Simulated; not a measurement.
# YF3 (Pnma): Y_i (4-fold void), q = +1, part 2 of 2

Wanted: the geometry of Y_i (4-fold void) at charge +1 in YF3 (Pnma), and the states that it brings. We take a cell of 64 host atoms with 1 Y put in.

Plane-wave PAW DFT, PBEsol; relaxation and single points of a defect supercell at fixed charge in a uniform background.

So far: The starting structure; Geometry, PBEsol.

## (2) Geometry, PBEsol (continued)

Level of this step: plane-wave PAW DFT, PBEsol; relaxation of all atoms of a defect supercell at fixed charge in a uniform background.

The steps of the relaxation:

| step | energy less that of the first step (eV) | largest force component (eV/Å) |
| --- | --- | --- |
| 1 | 0.0000 | 8.4569 |
| 2 | -6.5623 | 4.0097 |
| 3 | -9.1025 | 0.7692 |
| 4 | -9.7137 | 0.2195 |
| 5 | -9.8028 | 0.1907 |
| 6 | -9.8249 | 0.1393 |
| 7 | -9.8326 | 0.0691 |
| 8 | -9.8347 | 0.0371 |
| 9 | -9.8353 | 0.0286 |
| 10 | -9.8355 | 0.0117 |

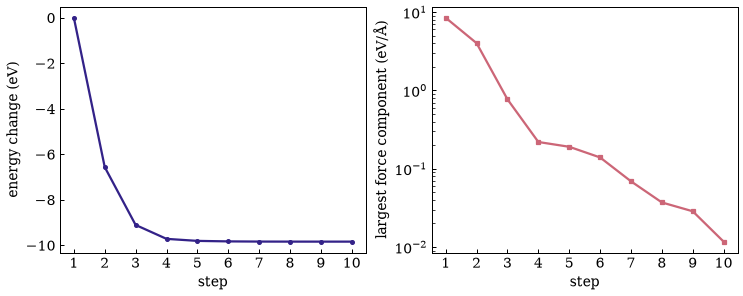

Energy and largest force along the relaxation.

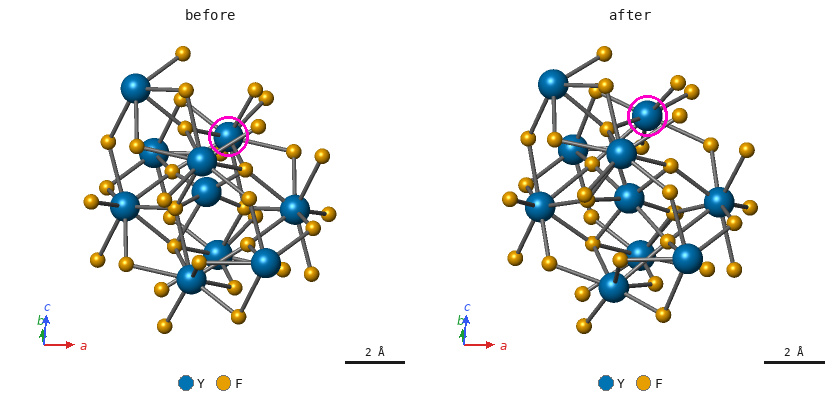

Before and after: the atoms that start within 5 Å of the centre. Y4, which moves most, is ringed if it is among them.

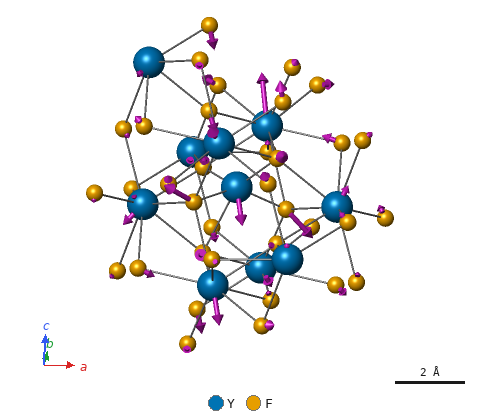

Displacements in the relaxation from the typed sites near the centre, exaggerated, the mean shift taken out; the longest in the cell stands for 0.56 Å.

The atoms that moved most (Å, from the sites as typed, ahead of the random displacement, the mean shift of all atoms taken out):

| atom | dx | dy | dz | length |
| --- | --- | --- | --- | --- |
| Y4 | -0.303 | 0.178 | 0.437 | 0.560 |
| F19 | -0.051 | -0.398 | 0.250 | 0.472 |
| F26 | 0.355 | -0.239 | 0.162 | 0.458 |
| F54 | 0.155 | 0.260 | -0.329 | 0.447 |
| Y65 | 0.208 | -0.106 | -0.281 | 0.365 |
| Y37 | 0.178 | -0.068 | -0.311 | 0.364 |
| F17 | -0.247 | 0.016 | 0.017 | 0.248 |
| F45 | 0.044 | 0.034 | -0.237 | 0.243 |

The largest force component ends at 0.0117 eV/Å, within the tolerance of 0.02 eV/Å. The energy fell by 9.84 eV, counted from the randomly displaced start.

Neighbours of Y65 at the end:

| atom | distance (Å) |
| --- | --- |
| F19 | 2.179 |
| F54 | 2.184 |
| F13 | 2.226 |
| F26 | 2.228 |
| F47 | 2.257 |
| F60 | 2.329 |
| F15 | 2.537 |
| Y33 | 3.009 |
| Y8 | 3.028 |
| Y4 | 3.046 |

## (3) Single point on the relaxed structure

Defect states can disperse in a cell of this size, so the energy is taken again at a 2×2×2 shifted mesh, on the relaxed structure. This run also reports how far each state near the gap is spread, and the spin density at the nuclei.

The sampling is now a 2×2×2 shifted mesh.

File qp1_M2.point/input.yaml:

```yaml
crystal:
  checkpoint: "../qp1_M2.relax.run"
  host: checkpoint
total_charge: 1
basis:
  ecutwfc: 420
  xc_grid: 2
hamiltonian:
  xc: pbesol
kpoints:
  mp_grid: { grid: [2, 2, 2], shift: [0.5, 0.5, 0.5] }
magnetization:
  spin_polarized: true
  initial_magnetization: 2
  spin_locking: { lock_magnetization: hard }
scf:
  occupations: { method: fermi_dirac, width: 0.01 }
  max_iter: 60
output:
  forces: true
  eigenvalues: true
  charged_corrections:
    epsilon: [2.82, 2.74, 2.68]
    static_epsilon: [10.04, 9.91, 15.72]
    defect_position: [0.484622, 0.533681, 0.052539]
  eigenstates: { localisation: true }
  populations: true
  efg: {}
  band_densities: [{ bands: [v1, v1] }, { bands: [c1, c1] }]
  write_density: true
  write_potential: true
  volumetric_format: npy
checkpoint:
  read: "../qp1_M2.relax.run"
  write: "../qp1_M2.point.run"
  compress: false
  write_wavefunctions: false
  write_every: 100000
```

Command:

```sh
dft run input.yaml --threads 4 --pin off --max-ram 7536MiB --backend cpu --events-out ev --progress --plain --runs-dir out
```

Numbers of over 12 decimals in the logs are rounded to 6 here.

What it wrote:

```text
[...]
crystal.checkpoint: the structure is that of <dir>, a `relax` run, at its step 10: its result, under pbesol at a charge of 1 e; 65 atoms read, 0 with a starting moment; crystal.structure_sha256 for this input is
Y: output.efg is read without spin–orbit coupling, which moves field gradients at and beside such atoms by some per cent and up to a factor of two; PAW files take it under magnetization.noncollinear and magnetization.spin_orbit
[...]
Crystal: 65 atoms, lattice volume = 756.720 Å³
Basis set: ecut = 420 eV, 14795 PW (Γ), exchange–correlation on 128×128×120 points (8 copies of the dense FFT grid, shifted against one another)
Bands: 327, of which v1, the nominal top of the filled ones, is band 261 counted from 1 (260 counted from 0)
Symmetry: 1 space group operations
[...]
k-points: 4 of 8 (time reversal used)
[...]
Stability of the state it starts from, as read at its close in the collinear treatment: not read negative (Ritz values of 1 − χ₀K, real part plus size of imaginary part, from 1.1 to 1.6, by its mixing steps under no symmetry); [...]
Starting moments: Σ|m| = 2 μB on 65 of 65 sites; this step starts from the density that it was given
[...]
iter 1 solved again at ethr=5.57e-8 eV; its pass at ethr=3.10e-3 eV (dr2=2.91e-4 eV) is discarded
[...]
SCF iter   5: F=-103075.435921 eV  HF=-103075.435921 eV  |F-HF|=1.19e-9  |Δ(HF+E_count)|=   1.74e-8  Δρ=7.78e-7 (↑7.78e-7 ↓7.78e-7)  dr2=1.37e-8  dr2_m=4.40e-10  M=2.000 μB ∫|m|=2.037 μB  ethr=1.22e-11  ⟨swp⟩=6.6  Hψ=12165  notcnv=0
SCF 1 converged in 5 iterations: F = -103075.435921 eV  dr2 = 1.37e-8
[...]
SCF converged after 5 iterations
Magnetization: 2.0000 μB (262.0000 up, 260.0000 down)
Absolute magnetization: 2.0424 μB (∫|ρ↑−ρ↓|, with the PAW one-centre terms)
[...]
Per-site moments (μB) at R_I (Å): [(0.00097821, 0.921117), (0.000504984, 0.918109), (0.000535451, 0.926167), [... 62 left out ...]
Free energy (F): -103075.435921 eV
[...]
Internal energy: -103075.435921 eV  (E = F + TS)
E sigma→0 (E₀):  -103075.435921 eV
Fermi energy:    12.580204 (↑ 12.789946, ↓ 9.422537) eV
[...]
--- Forces (eV/Å), atoms counted from 1 ---
  atom   1  Y     -0.00104422    -0.00017708    -0.00157161
  atom   2  Y      0.00182448     0.00193139    -0.00039025
  [... 1 atom left out ...]
  atom   4  Y     -0.00401964     0.00919800    -0.00157715
  [... 8 atoms left out ...]
  atom  13  F      0.00458935    -0.00116154    -0.00115313
  [... 1 atom left out ...]
  atom  15  F      0.00210219    -0.00097776    -0.00110358
  [... 3 atoms left out ...]
  atom  19  F      0.00687389     0.00610747     0.00363369
  [... 6 atoms left out ...]
  atom  26  F     -0.00030928    -0.01622684     0.00174232
  [... 6 atoms left out ...]
  atom  33  Y      0.00216026     0.00337735     0.00493469
  [... 13 atoms left out ...]
  atom  47  F      0.00394404     0.00018992     0.00077521
  [... 6 atoms left out ...]
  atom  54  F     -0.00171245    -0.00247037    -0.00191163
  [... 5 atoms left out ...]
  atom  60  F     -0.00346795    -0.00037771    -0.00085321
  [... 4 atoms left out ...]
  atom  65  Y     -0.00960594    -0.00197927    -0.00481319
  max |Σ_I F_I| component: 1.83e-5 eV/Å
--- PAW observables at the nuclei: V_zz in 10²¹ V/m², potentials from the cell's mean, atoms counted from 1 ---
  [... 6 lines on atoms farther from the defect left out ...]
  atom   4  Y  V_zz =    +9.342693   η = 0.5931   by run symmetry: allowed
            electrostatic potential = -5715.292945 V   contact ρ = 443144.667645 e/Å³   contact ρ_s (e/Å³): all electrons +2.547110, valence +2.557800
  [... 16 lines on atoms farther from the defect left out ...]
  atom  13  F  V_zz =    -4.212232   η = 0.5139   by run symmetry: allowed
[...]
atom  15  F  V_zz =    -4.865748   η = 0.4109   by run symmetry: allowed
[...]
atom  19  F  V_zz =    +3.744133   η = 0.4927   by run symmetry: allowed
[...]
atom  26  F  V_zz =    +4.332699   η = 0.5627   by run symmetry: allowed
[...]
atom  33  Y  V_zz =    +6.145614   η = 0.5931   by run symmetry: allowed
[...]
atom  47  F  V_zz =    +3.116728   η = 0.1044   by run symmetry: allowed
[...]
atom  54  F  V_zz =    +4.044848   η = 0.5148   by run symmetry: allowed
[...]
atom  60  F  V_zz =    -5.176210   η = 0.2407   by run symmetry: allowed
[...]
atom  65  Y  V_zz =   +12.091537   η = 0.2910   by run symmetry: allowed
[...]
F Makov-Payne    = n/a  (the rows are of the electrons' constant alone; dft place-levels tells what screens the charge)
[...]
--- Band table (eV; the first three rows and the last of 8) ---
[...]
[... further k-points left out ...]
--- Löwdin populations: 65 sites ---
  site symbol       q [e]    m [muB]
     0      Y      9.6129     0.0030
     1      Y      9.6417     0.0013
  [... 1 atom left out ...]
     3      Y      9.7489     0.2737
  [... 8 atoms left out ...]
    12      F      7.3866     0.0146
  [... 1 atom left out ...]
    14      F      7.4187     0.0016
  [... 3 atoms left out ...]
    18      F      7.3964     0.0264
  [... 6 atoms left out ...]
    25      F      7.3925     0.0181
  [... 6 atoms left out ...]
    32      Y      9.7073     0.1831
  [... 13 atoms left out ...]
    46      F      7.3985     0.0158
  [... 6 atoms left out ...]
    53      F      7.3756     0.0144
  [... 5 atoms left out ...]
    59      F      7.4010     0.0078
  [... 4 atoms left out ...]
    64      Y     10.3835     1.0037
  spilling = 0.002671 (of n_electrons = 522.000000)
--- Band densities, each state counted as filled ---
  window                                       electrons  max residual (eV)  cut levels
  bands: [v1, v1]                    1.000000 + 1.000000             1.3e-4           0
  bands: [c1, c1]                    1.000000 + 1.000000             1.5e-4           0
```

Elapsed: 4.9 min, on 4 threads of Arm Neoverse N1, shared host; peak memory 4.9 GiB.

Reading the cycles: dr2 is the Hartree energy of the density residual (eV), the measure of convergence; HF is the Harris–Foulkes estimate of the energy, which meets the free energy F at convergence.

Under PBEsol at a 2×2×2 shifted mesh the largest force component on this structure is 0.02 eV/Å.

From eigenstates.tsv, first k-point; energies on the run's zero. The participation number counts the atoms that a state is spread over, of 65; bands count from 0.

| spin | band | energy (eV) | occupation | participation | largest share on | share |
| --- | --- | --- | --- | --- | --- | --- |
| down | 254 | 5.962 | 1.00 | 15.0 | F24 | 0.17 |
| down | 255 | 5.985 | 1.00 | 24.1 | F18 | 0.10 |
| down | 256 | 5.995 | 1.00 | 23.1 | F42 | 0.08 |
| down | 257 | 6.046 | 1.00 | 26.2 | F20 | 0.08 |
| down | 258 | 6.073 | 1.00 | 17.3 | F59 | 0.10 |
| down | 259 | 6.122 | 1.00 | 15.9 | F52 | 0.12 |
| down | 260 | 12.730 | 0.00 | 6.6 | Y65 | 0.27 |
| down | 261 | 13.312 | 0.00 | 7.8 | Y65 | 0.29 |
| down | 262 | 13.780 | 0.00 | 8.0 | Y37 | 0.26 |
| down | 263 | 13.951 | 0.00 | 12.3 | Y37 | 0.19 |
| down | 264 | 14.060 | 0.00 | 16.1 | Y37 | 0.20 |
| up | 256 | 5.990 | 1.00 | 22.7 | F42 | 0.08 |
| up | 257 | 6.042 | 1.00 | 25.5 | F20 | 0.08 |
| up | 258 | 6.071 | 1.00 | 17.2 | F59 | 0.10 |
| up | 259 | 6.117 | 1.00 | 15.4 | F52 | 0.13 |
| up | 260 | 11.599 | 1.00 | 5.8 | Y65 | 0.32 |
| up | 261 | 12.428 | 1.00 | 6.0 | Y65 | 0.35 |
| up | 262 | 13.150 | 0.00 | 6.1 | Y37 | 0.34 |
| up | 263 | 13.762 | 0.00 | 11.0 | Y4 | 0.23 |
| up | 264 | 13.938 | 0.00 | 15.8 | Y37 | 0.17 |
| up | 265 | 14.004 | 0.00 | 15.9 | Y33 | 0.18 |
| up | 266 | 14.066 | 0.00 | 25.9 | Y4 | 0.10 |

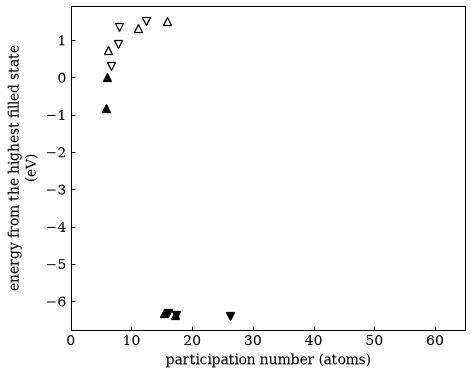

States next to the filling edge at the first k-point: energy against spread. Filled marks are occupied, open marks empty; triangles up and down are the spins.

Under PBEsol at the first k-point of a 2×2×2 shifted mesh, the highest filled state is spin up, spread over 6 of 65 atoms, and the lowest empty one, 0.30 eV above it, is spin down, spread over 7 of 65 atoms.

Löwdin populations of the atoms near the centre, and their excess over far atoms of the same element, which can also hold differences between inequivalent host sites (the log counts sites from 0):

| atom | distance from the centre (Å) | electrons | excess |
| --- | --- | --- | --- |
| Y65 | 0.36 | 10.383 | 0.760 |
| F13 | 1.96 | 7.387 | -0.029 |
| F26 | 2.19 | 7.393 | -0.023 |
| F19 | 2.24 | 7.396 | -0.019 |
| F15 | 2.24 | 7.419 | 0.003 |
| F54 | 2.27 | 7.376 | -0.040 |
| F47 | 2.42 | 7.399 | -0.017 |
| F60 | 2.64 | 7.401 | -0.014 |

The largest moments in the atoms' spheres: Y65 0.31, Y4 0.09, Y33 0.07, Y37 0.06, Y8 0.05, F19 0.03 μB.

Isotropic hyperfine couplings from the contact spin densities (Fermi contact term with core polarisation, no dipolar part), the largest:

| atom | isotope | distance from the centre (Å) | contact spin density (e/Å³) | A (MHz) |
| --- | --- | --- | --- | --- |
| F44 | 19F | 4.51 | 0.198 | 61.6 |
| Y65 | 89Y | 0.36 | 3.74 | -61.0 |
| F29 | 19F | 4.38 | 0.169 | 52.8 |
| F47 | 19F | 2.42 | 0.144 | 44.9 |
| F19 | 19F | 2.24 | 0.137 | 42.6 |
| F13 | 19F | 1.96 | 0.136 | 42.4 |
| Y4 | 89Y | 2.72 | 2.55 | -41.5 |
| F62 | 19F | 5.38 | 0.110 | 34.3 |
| F26 | 19F | 2.19 | 0.0856 | 26.7 |
| F60 | 19F | 2.64 | 0.0849 | 26.5 |

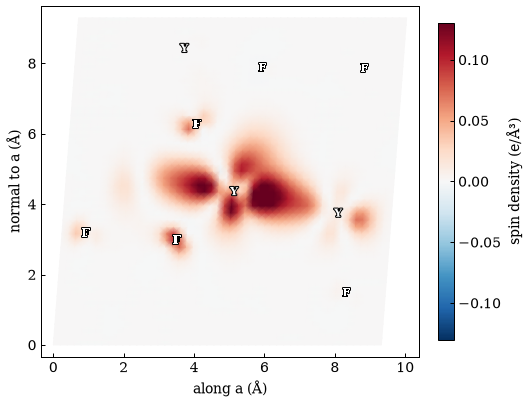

Spin density in the ab plane at fractional z = 0.053, through the centre, with atoms of Y and F within 0.45 Å of it.

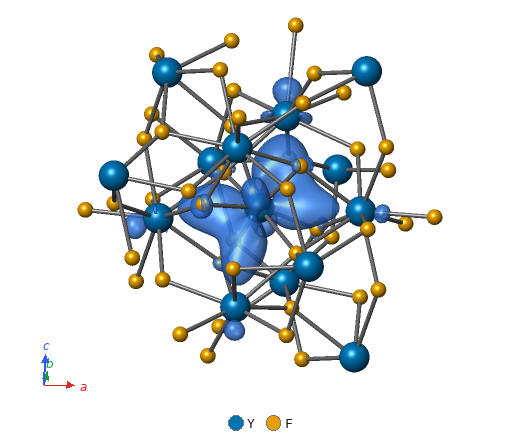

Surface of spin density = 0.049 e/Å³, which holds about 50 % of the integral of its size. Atoms within 5.5 Å of the centre are drawn.

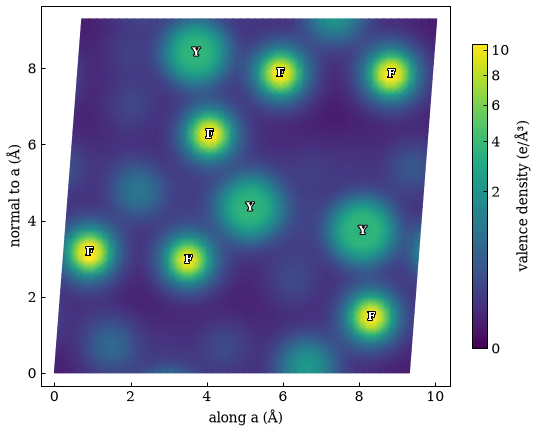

Valence density in the ab plane at fractional z = 0.053, through the centre, with atoms of Y and F within 0.45 Å of it. It is the smooth field of the valence electrons, not physical close to the nuclei. The colour scale is stretched toward low values.

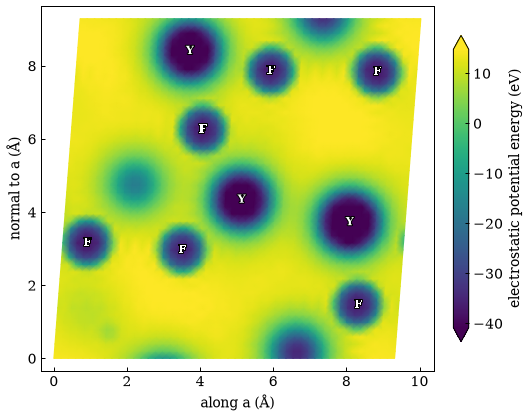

Electrostatic potential energy in the ab plane at fractional z = 0.053, through the centre, with atoms of Y and F within 0.45 Å of it. With pseudopotentials it is smooth inside the atoms' cores, unlike the true potential.

## (4) Summary of results

| Property | Result |
| --- | --- |
| charge | +1 |
| total moment | 2.00 μB, locked in the input |
| energy over the lowest state of this charge, uncorrected | 0.37 eV |
| energy gained in the first finished relaxation of this state as set up | 9.84 eV, from the start as set up |
| largest displacement from the places given at the start | 0.56 Å |
| neighbours of Y65 | F 2.18, F 2.18, F 2.23, F 2.23, F 2.26, F 2.33 Å |
| highest filled state at the first k-point | spin up, spread over 6 of 65 atoms |
| lowest empty state at the first k-point | 0.30 eV above it, spin down, spread over 7 of 65 atoms |
| largest contact hyperfine coupling | 62 MHz (19F, F44) |

In words: At charge +1 the cell relaxes by 9.84 eV from its start (a figure that depends in part on that start) in its first finished relaxation; after the last one (PBEsol) atoms stand up to 0.56 Å from the places given at the start; at the first k-point the highest filled state is spread over 6 of 65 atoms and the lowest empty one lies 0.30 eV above it. Another run of this charge, with another spin or start, lies 0.37 eV lower under PBEsol at a 2×2×2 shifted mesh, so this is not the ground state. The energy fell by 9.836 eV from the randomly displaced start; against the sites as typed, Y4 ends farthest off, by 0.56 Å, once the mean shift is taken out. Limits: the images are only 8.7 Å apart; PBEsol makes the gap too small and tends to spread out bound carriers.

[Logs are printed without paths, hosts, clocks, repeated set-up lines and the standing remarks that a program may print on its own settings, such as how far it seeks lower states.]

[Hosts, paths, dates, database ids (printed as entryN), source tags and the programs' standing remarks are cut or masked in the printed files.]

[A defect's name tells the site on which it was built; relaxed atoms can leave that site.]

[For some hosts the program warned that the k-mesh of the response run may be too coarse for force constants and the static dielectric constant; such warnings are not shown here.]
